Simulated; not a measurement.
# Thermal expansion of Si

Si in the cubic space group Fd3̄m, with a = 5.419 Å. Computed with PBE+D3(BJ) phonons from Quantum ESPRESSO in the quasi-harmonic approximation.

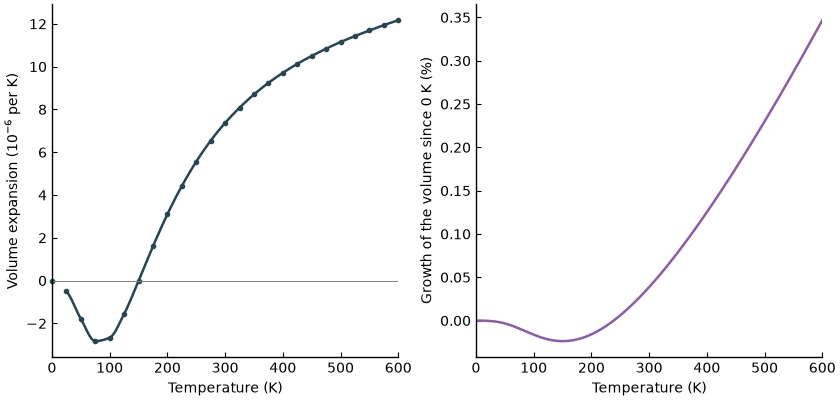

At 300 K the volume grows by 7.4 × 10⁻⁶ per kelvin, which is 2.5 × 10⁻⁶ for a length. Below about 150 K the coefficient is negative: there the crystal contracts as it warms. From 0 to 600 K the volume grows by 0.35 % in all. These are quasi-harmonic values: phonons at several volumes, no other anharmonic effects.

The crystal structure behind this run, an ordinary form of Si, was measured under non-ambient conditions.

Wall times in the study that this comes from, which may hold more runs than are used here (Quantum ESPRESSO's pw.x, PBE+D3(BJ), Si, cutoff 40 Ry), all on 8 MPI ranks of Intel Xeon Platinum 8488C (Sapphire Rapids), shared host:

| run | atoms | k-mesh | supercell | runs | wall time |
| --- | --- | --- | --- | --- | --- |
| SCF | 2 | 6×6×6 | – | 1 | 2 s |
| cell relaxation | 2 | 10×10×10 | – | 1 | 5.1 s |
| SCF | 2 | 12×12×12 | – | 6 | 2.6 to 2.9 s each |
| SCF | 54 in the unit cell | 3×3×3 | 3×3×3 | 4 | 7.7 to 8.2 min each |
| SCF | 54 in the unit cell | 2×2×2 | 3×3×3 | 2 | 4.5 to 4.6 min each |

[This study's Quantum ESPRESSO runs used version 7.5.]
